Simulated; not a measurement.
## Ti6Si: geometry relaxation (part 1 of 2)

The run: geometry relaxation of Ti6Si (slab, 7 atoms in the cell). Method and program: DFT PBE, scalar-relativistic, plane waves, PAW, PAW set soft_1, no spin polarisation.

The structure derives from an entry of the Crystallography Open Database. The input holds or restrains some coordinates. Forces given for the steps count only the free coordinates. Figures and captions count atoms from 1; the log counts them from 0 in places.

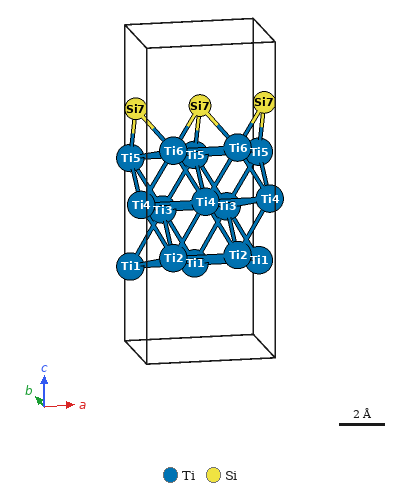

Fig. 1: The structure as given in the input (ball-and-stick view of the 2 × 1 repeat of the cell, with the vacuum cut short, seen slightly off an axis; atoms are numbered from 1 in the order of the input). An atom can appear more than once, as a periodic image.

### The input
```yaml
crystal:
  lattice:
    - [2.9381632085, 0.0, 0.0]
    - [0.0, 4.6504654182, 0.0]
    - [0.0, 0.0, 21.2842242132]
  atoms:
    - { symbol: Ti, position: [0.0, 0.75, 0.187932619] }
    - { symbol: Ti, position: [0.5, 0.25, 0.2277825403] }
    - { symbol: Ti, position: [0.5, 0.75, 0.3074823829] }
    - { symbol: Ti, position: [0.0, 0.25, 0.346129198] }
    - { symbol: Ti, position: [0.0, 0.75, 0.422068007] }
    - { symbol: Ti, position: [0.5, 0.25, 0.4596937203] }
    - { symbol: Si, position: [1.0, 0.5, 0.5410895651] }
basis:
  ecutwfc: 420
kpoints:
  mp_grid: { grid: [9, 6, 1] }
hamiltonian:
  xc: pbe
  pseudopotentials: { kind: paw, paw: { folder: soft_1 } }
scf:
  occupations: { method: gaussian, width: 0.1 }
output:
  forces: true
  eigenvalues: true
relax:
  adjacent_minimum: "off"
  f_tol: 0.025
  max_steps: 16
  constraints: [{ sites: [0, 1, 2, 3, 4, 5] }, { sites: [6], fix: xy }]
efield:
  axis: 3
  dipole_correction: true
  ramp_width: 0.04
```

Machine: 2 threads of Arm Neoverse N1, 98 GiB of memory available, shared host.

Run as:
```bash
dft run input.yaml --threads 2 --pin off --max-ram 6144MiB --backend cpu --events-out ev --progress --plain --runs-dir out
```

### Output
```
Engine: dft, aarch64-unknown-linux-gnu
Pseudopotentials: kind: paw
Pseudopotential: Ti, paw, valence charge 12, recommended cutoff 420 eV (normal), [file]
Pseudopotential: Si, paw, valence charge 4, recommended cutoff 420 eV (normal), [file]
Functional definition: PBE
  parameter kappa = 0.804
  parameter beta = 0.06672455060314922
  exchange = pbe_x(kappa = kappa, mu = beta*pi^2/3)
  correlation = pbe_c(beta = beta)
Crystal: 7 atoms, lattice volume = 290.824 Å³
Basis set: ecut = 420 eV, 5681 PW (Γ), exchange–correlation on 40×64×288 points (8 copies of the dense FFT grid, shifted against one another)
Bands: 46, of which v1, the nominal top of the filled ones, is band 38 counted from 1 (37 counted from 0)
Symmetry: 2 space group operations
Space group: Pm (ITA 6), of the structure as read, at distance tolerance 6.6e-5 Å
k-points: 20 of 54 (time reversal used)
Non-local potential: Ti, projectors of the file, l = 0: 3, l = 1: 2, l = 2: 3, l = 3: 1
Non-local potential: Si, projectors of the file, l = 0: 2, l = 1: 2, l = 2: 1
PAW form: soft (Blöchl's): semilocal exchange-correlation on the pseudo side does not see the compensation charge
PAW one-centre angular grid: Ti, 590 points (default); XC on 64 Gauss nodes
PAW one-centre angular grid: Si, 110 points (default); XC on 64 Gauss nodes
Initial density: superposition of atomic densities (neutral atoms: chi_scale 0, normalization atom)
Initial wavefunctions: pseudopotential atomic-orbital guess
Functional: x = pbe(κ = 0.804, μ = 0.2195149727645171), c = pbe(β = 0.06672455060314922)
SCF iter   1: F=—  HF=-15636.042119 eV  |F-HF|=—  |Δ(HF+E_count)|=         —  Δρ=4.98e-2  dr2=9.00e1  ethr=3.10e-3  p=-0.000 e·Å  D=-6.13e-8 V/Å  ΔV_dip=0.00 eV  dr2_dipole=9.39e-1  V_vac-E_F(+/−)=8.04/8.04 eV  ⟨swp⟩=9.6  Hψ=4552  notcnv=0
efield: sawtooth ramp at fractional position 0.8445 (placed from the atoms, in the widest stretch of the axis that holds none; the zero of the levels goes with the place), width 0.0400; the density the first Hamiltonian is built on has a dipole p = -0.000 e·Å; the dipole correction subtracts the counter field D = -6.13e-8 V/Å, which shifts the + side's vacuum level by +0.00 eV against the − side's; the planar-averaged density in the ramp window peaks in size at 4.2e-7 e/Å³
preconditioner: auto → LDOS  [metal: Δε(μ)=0.008 eV  Ē_g=2.860 eV  σ=0.100 eV  W_gap=0.04  n_scr=42 (ndim 8)  ℏωp=11.5 eV  f_vac=0.480  D(μ)=7.99/eV (n_scr^D=50)  β→1.0]
SCF iter   2: F=—  HF=-15639.634006 eV  |F-HF|=—  |Δ(HF+E_count)|=    3.59e0  Δρ=9.07e-2  dr2=2.64e2  ethr=3.10e-3  p=-0.110 e·Å  D=-6.82e-2 V/Å  ΔV_dip=1.45 eV  dr2_dipole=2.53e1  V_vac-E_F(+/−)=1.24/-0.21 eV  ⟨swp⟩=11.6  Hψ=5695  notcnv=0  defer=21  recentre
SCF iter   3: F=—  HF=-15631.002182 eV  |F-HF|=—  |Δ(HF+E_count)|=    8.63e0  Δρ=2.11e-2  dr2=1.16e1  ethr=3.10e-3  p=-0.033 e·Å  D=-2.04e-2 V/Å  ΔV_dip=0.43 eV  dr2_dipole=6.33e-1  V_vac-E_F(+/−)=5.93/5.49 eV  ⟨swp⟩=10.0  Hψ=4090  notcnv=0  defer=32
SCF iter   4: F=—  HF=-15630.426852 eV  |F-HF|=—  |Δ(HF+E_count)|=   5.75e-1  Δρ=7.48e-3  dr2=1.38e0  ethr=3.10e-3  p=-0.011 e·Å  D=-7.05e-3 V/Å  ΔV_dip=0.15 eV  dr2_dipole=9.83e-1  V_vac-E_F(+/−)=5.18/5.02 eV  ⟨swp⟩=6.3  Hψ=2099  notcnv=0  defer=18
SCF iter   5: F=—  HF=-15630.400917 eV  |F-HF|=—  |Δ(HF+E_count)|=   2.59e-2  Δρ=4.61e-3  dr2=5.70e-1  ethr=1.82e-3  p=-0.025 e·Å  D=-1.57e-2 V/Å  ΔV_dip=0.34 eV  dr2_dipole=4.21e-1  V_vac-E_F(+/−)=5.13/4.79 eV  ⟨swp⟩=2.1  Hψ=1044  notcnv=0  defer=16
SCF iter   6: F=—  HF=-15630.385591 eV  |F-HF|=—  |Δ(HF+E_count)|=   1.53e-2  Δρ=2.15e-3  dr2=3.39e-2  ethr=7.50e-4  p=-0.056 e·Å  D=-3.51e-2 V/Å  ΔV_dip=0.75 eV  dr2_dipole=1.69e-2  V_vac-E_F(+/−)=5.03/4.29 eV  ⟨swp⟩=3.1  Hψ=1339  notcnv=0  defer=17
SCF iter   7: F=—  HF=-15630.380848 eV  |F-HF|=—  |Δ(HF+E_count)|=   4.74e-3  Δρ=8.68e-4  dr2=6.49e-3  ethr=4.46e-5  p=-0.074 e·Å  D=-4.58e-2 V/Å  ΔV_dip=0.97 eV  dr2_dipole=5.18e-4  V_vac-E_F(+/−)=4.94/3.96 eV  ⟨swp⟩=3.4  Hψ=1713  notcnv=0  defer=14
SCF iter   8: F=—  HF=-15630.381466 eV  |F-HF|=—  |Δ(HF+E_count)|=   6.18e-4  Δρ=6.21e-4  dr2=6.71e-3  ethr=8.55e-6  p=-0.084 e·Å  D=-5.26e-2 V/Å  ΔV_dip=1.12 eV  dr2_dipole=2.88e-3  V_vac-E_F(+/−)=4.85/3.74 eV  ⟨swp⟩=3.1  Hψ=1696  notcnv=0  defer=13
SCF iter   9: F=—  HF=-15630.381425 eV  |F-HF|=—  |Δ(HF+E_count)|=   4.07e-5  Δρ=2.41e-4  dr2=8.54e-4  ethr=8.55e-6  p=-0.085 e·Å  D=-5.29e-2 V/Å  ΔV_dip=1.13 eV  dr2_dipole=2.20e-4  V_vac-E_F(+/−)=4.85/3.73 eV  ⟨swp⟩=1.1  Hψ=918  notcnv=0  defer=13
SCF iter  10: F=—  HF=-15630.381552 eV  |F-HF|=—  |Δ(HF+E_count)|=   1.27e-4  Δρ=7.54e-5  dr2=2.59e-5  ethr=1.12e-6  p=-0.084 e·Å  D=-5.24e-2 V/Å  ΔV_dip=1.12 eV  dr2_dipole=1.08e-5  V_vac-E_F(+/−)=4.87/3.75 eV  ⟨swp⟩=2.0  Hψ=1014  notcnv=0  defer=13
SCF iter  11: F=-15630.381574 eV  HF=-15630.381576 eV  |F-HF|=2.10e-6  |Δ(HF+E_count)|=   2.39e-5  Δρ=3.79e-5  dr2=7.79e-6  ethr=2.06e-8  p=-0.084 e·Å  D=-5.25e-2 V/Å  ΔV_dip=1.12 eV  dr2_dipole=5.59e-7  V_vac-E_F(+/−)=4.87/3.75 eV  ⟨swp⟩=20.3  Hψ=5511  notcnv=0
SCF 1 converged in 11 iterations: F = -15630.381574 eV  dr2 = 7.79e-6
  greatest PAW one-centre occupation: 0.999 electrons in one spin orbital (limit 2), on the Ti atom at site 2 (counted from 0), in its partial waves of l = 0
relax step   1: F+E_penalty+E_count = -15630.38157411 eV  Δ(F+E_penalty+E_count) = +0.000e0 eV  max|allowed force component| = 1.018e-1 eV/Å  Δτ_max = 0.0000 Å  (11 SCF iters, dr2 threshold 1.56e-5 eV, accepted)
Initial density: handed on by an earlier stage of this run
Initial wavefunctions: those handed on with the density
iter 1 solved again at ethr=1.47e-5 eV; its pass at ethr=3.10e-3 eV (dr2=1.12e-2 eV) is discarded
SCF iter   1: F=—  HF=-15630.382561 eV  |F-HF|=—  |Δ(HF+E_count)|=         —  Δρ=6.34e-4  dr2=1.12e-2  ethr=1.47e-5  p=-0.084 e·Å  D=-5.25e-2 V/Å  ΔV_dip=1.12 eV  dr2_dipole=2.98e-3  V_vac-E_F(+/−)=4.87/3.75 eV  ⟨swp⟩=1.0  Hψ=2320  notcnv=0
efield: sawtooth ramp at fractional position 0.8445 (handed on by an earlier solve), width 0.0400; the density the first Hamiltonian is built on has a dipole p = -0.084 e·Å; the dipole correction subtracts the counter field D = -5.25e-2 V/Å, which shifts the + side's vacuum level by +1.12 eV against the − side's; the planar-averaged density in the ramp window peaks in size at 4.5e-6 e/Å³
preconditioner: auto → LDOS  [metal: Δε(μ)=0.004 eV  Ē_g=2.555 eV  σ=0.100 eV  W_gap=0.02  n_scr=42 (ndim 8)  ℏωp=11.5 eV  f_vac=0.494  D(μ)=12.84/eV (n_scr^D=124)  β→1.0]
SCF iter   2: F=—  HF=-15630.382234 eV  |F-HF|=—  |Δ(HF+E_count)|=   3.27e-4  Δρ=2.44e-4  dr2=5.48e-4  ethr=1.47e-5  p=-0.086 e·Å  D=-5.32e-2 V/Å  ΔV_dip=1.13 eV  dr2_dipole=9.03e-5  V_vac-E_F(+/−)=4.89/3.75 eV  ⟨swp⟩=1.7  Hψ=997  notcnv=0
SCF iter   3: F=—  HF=-15630.382686 eV  |F-HF|=—  |Δ(HF+E_count)|=   4.52e-4  Δρ=9.71e-5  dr2=1.12e-4  ethr=7.21e-7  p=-0.085 e·Å  D=-5.31e-2 V/Å  ΔV_dip=1.13 eV  dr2_dipole=7.35e-6  V_vac-E_F(+/−)=4.88/3.75 eV  ⟨swp⟩=2.8  Hψ=1478  notcnv=0
SCF iter   4: F=—  HF=-15630.382679 eV  |F-HF|=—  |Δ(HF+E_count)|=   7.10e-6  Δρ=3.51e-5  dr2=1.27e-5  ethr=1.48e-7  p=-0.086 e·Å  D=-5.32e-2 V/Å  ΔV_dip=1.13 eV  dr2_dipole=5.72e-8  V_vac-E_F(+/−)=4.88/3.75 eV  ⟨swp⟩=2.0  Hψ=1223  notcnv=0
SCF iter   5: F=—  HF=-15630.382680 eV  |F-HF|=—  |Δ(HF+E_count)|=   1.22e-6  Δρ=1.11e-5  dr2=7.53e-7  ethr=1.67e-8  p=-0.086 e·Å  D=-5.33e-2 V/Å  ΔV_dip=1.13 eV  dr2_dipole=1.15e-7  V_vac-E_F(+/−)=4.89/3.75 eV  ⟨swp⟩=2.0  Hψ=1182  notcnv=0
SCF iter   6: F=-15630.382681 eV  HF=-15630.382681 eV  |F-HF|=2.44e-8  |Δ(HF+E_count)|=   3.13e-7  Δρ=3.39e-6  dr2=4.65e-8  ethr=8.53e-10  p=-0.086 e·Å  D=-5.33e-2 V/Å  ΔV_dip=1.14 eV  dr2_dipole=9.96e-9  V_vac-E_F(+/−)=4.89/3.75 eV  ⟨swp⟩=9.4  Hψ=3563  notcnv=0
SCF 2 converged in 6 iterations: F = -15630.382681 eV  dr2 = 4.65e-8
relax step   2: F+E_penalty+E_count = -15630.38268057 eV  Δ(F+E_penalty+E_count) = -1.106e-3 eV  max|allowed force component| = 2.818e-2 eV/Å  Δτ_max = 0.0170 Å  (6 SCF iters, dr2 threshold 6.48e-7 eV, accepted)
SCF iter   1: F=—  HF=-15630.382362 eV  |F-HF|=—  |Δ(HF+E_count)|=         —  Δρ=2.45e-4  dr2=1.64e-3  ethr=2.28e-5  p=-0.086 e·Å  D=-5.33e-2 V/Å  ΔV_dip=1.14 eV  dr2_dipole=4.43e-4  V_vac-E_F(+/−)=4.89/3.75 eV  ⟨swp⟩=1.1  Hψ=1241  notcnv=0
efield: sawtooth ramp at fractional position 0.8445 (handed on by an earlier solve), width 0.0400; the density the first Hamiltonian is built on has a dipole p = -0.086 e·Å; the dipole correction subtracts the counter field D = -5.33e-2 V/Å, which shifts the + side's vacuum level by +1.14 eV against the − side's; the planar-averaged density in the ramp window peaks in size at 5.1e-6 e/Å³
preconditioner: auto → LDOS  [metal: Δε(μ)=0.007 eV  Ē_g=2.554 eV  σ=0.100 eV  W_gap=0.04  n_scr=42 (ndim 8)  ℏωp=11.5 eV  f_vac=0.494  D(μ)=12.82/eV (n_scr^D=124)  β→1.0]
SCF iter   2: F=—  HF=-15630.382323 eV  |F-HF|=—  |Δ(HF+E_count)|=   3.95e-5  Δρ=8.74e-5  dr2=6.71e-5  ethr=2.16e-6  p=-0.086 e·Å  D=-5.36e-2 V/Å  ΔV_dip=1.14 eV  dr2_dipole=1.45e-5  V_vac-E_F(+/−)=4.89/3.75 eV  ⟨swp⟩=1.5  Hψ=1102  notcnv=0
SCF iter   3: F=—  HF=-15630.382773 eV  |F-HF|=—  |Δ(HF+E_count)|=   4.51e-4  Δρ=3.51e-5  dr2=1.40e-5  ethr=8.82e-8  p=-0.086 e·Å  D=-5.36e-2 V/Å  ΔV_dip=1.14 eV  dr2_dipole=8.48e-7  V_vac-E_F(+/−)=4.89/3.75 eV  ⟨swp⟩=2.6  Hψ=1504  notcnv=0
SCF iter   4: F=—  HF=-15630.382773 eV  |F-HF|=—  |Δ(HF+E_count)|=   3.14e-7  Δρ=1.31e-5  dr2=1.63e-6  ethr=1.84e-8  p=-0.086 e·Å  D=-5.36e-2 V/Å  ΔV_dip=1.14 eV  dr2_dipole=8.40e-9  V_vac-E_F(+/−)=4.89/3.75 eV  ⟨swp⟩=2.0  Hψ=1262  notcnv=0
SCF iter   5: F=-15630.382773 eV  HF=-15630.382773 eV  |F-HF|=1.29e-8  |Δ(HF+E_count)|=   2.79e-7  Δρ=3.72e-6  dr2=8.11e-8  ethr=1.32e-10  p=-0.086 e·Å  D=-5.36e-2 V/Å  ΔV_dip=1.14 eV  dr2_dipole=9.86e-9  V_vac-E_F(+/−)=4.89/3.75 eV  ⟨swp⟩=7.4  Hψ=4201  notcnv=0
SCF 3 converged in 5 iterations: F = -15630.382773 eV  dr2 = 8.11e-8
relax step   3: F+E_penalty+E_count = -15630.38277341 eV  Δ(F+E_penalty+E_count) = -9.284e-5 eV  max|allowed force component| = 1.988e-4 eV/Å  Δτ_max = 0.0067 Å  (5 SCF iters, accepted)
```

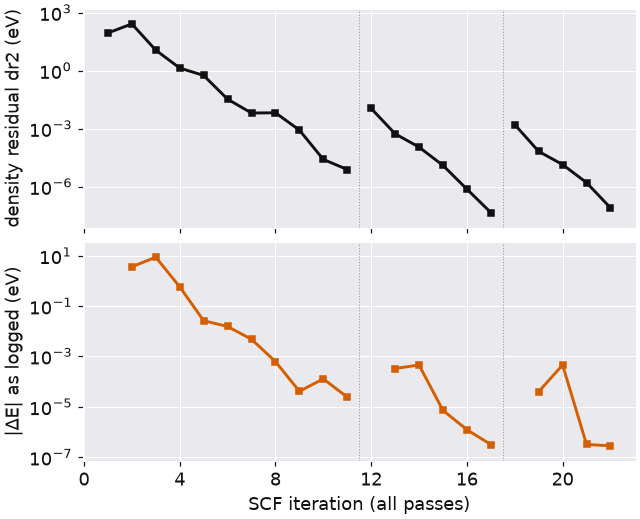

Fig. 2: Convergence of the self-consistent field: density residual dr2 and size of the energy change against the SCF iteration. The dotted lines part the SCF passes of the relaxation: geometry steps, rejected trials and re-solves on a re-selected basis. The passes take 11, 6 and 5 iterations.

The PBE relaxation behind this (7 atoms in its input) took 84 s of wall time on 2 threads of Arm Neoverse N1. The machine was shared, and the program was a development build.
